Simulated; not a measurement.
# CoO: magnetic order against temperature

CoO, trigonal, space group R3̄m (No. 166), with a = 3.011 Å and c = 7.320 Å. Classical Heisenberg spins (432 of them), simulated by Monte Carlo with exchange couplings computed with PBEsol with a Hubbard term (U − J = 3.5 eV on Co, a chosen value on which the result depends).

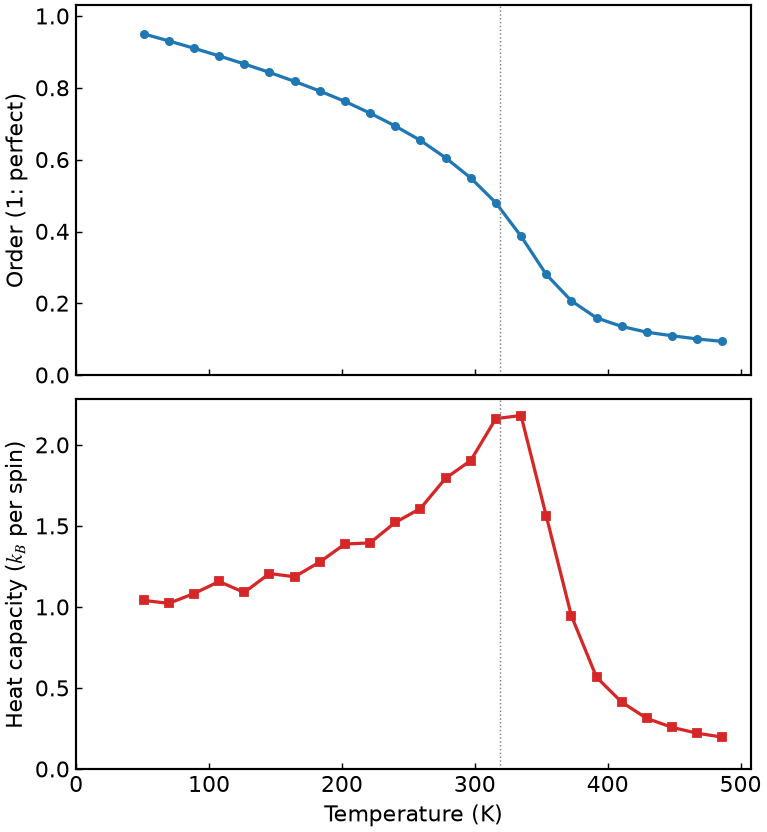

The heat capacity peaks near 319 K, where the antiferromagnetic order breaks down. Mean-field theory with the same couplings puts the transition at 426 K, about 30 % higher, because it leaves out the fluctuations of neighbouring spins. Couplings and temperature belong to the order that was computed; the real material may order differently. Above the peak a little order remains because the simulated piece of crystal is finite, and the scatter of the points is statistical. Towards low temperature the heat capacity tends to one k_B per spin, not to zero: the spins are classical vectors.

The run says nothing on whether this crystal structure is the stable one.

Measured cost: 5.3 min on 4 threads of Arm Neoverse V1, shared host (SCF, exchange couplings and bands, from a saved state, PBEsol+U, spin-polarised, CoO, 4 atoms, k-mesh 5×10×10, cutoff 420 eV). The earlier runs whose files it reads are not counted.
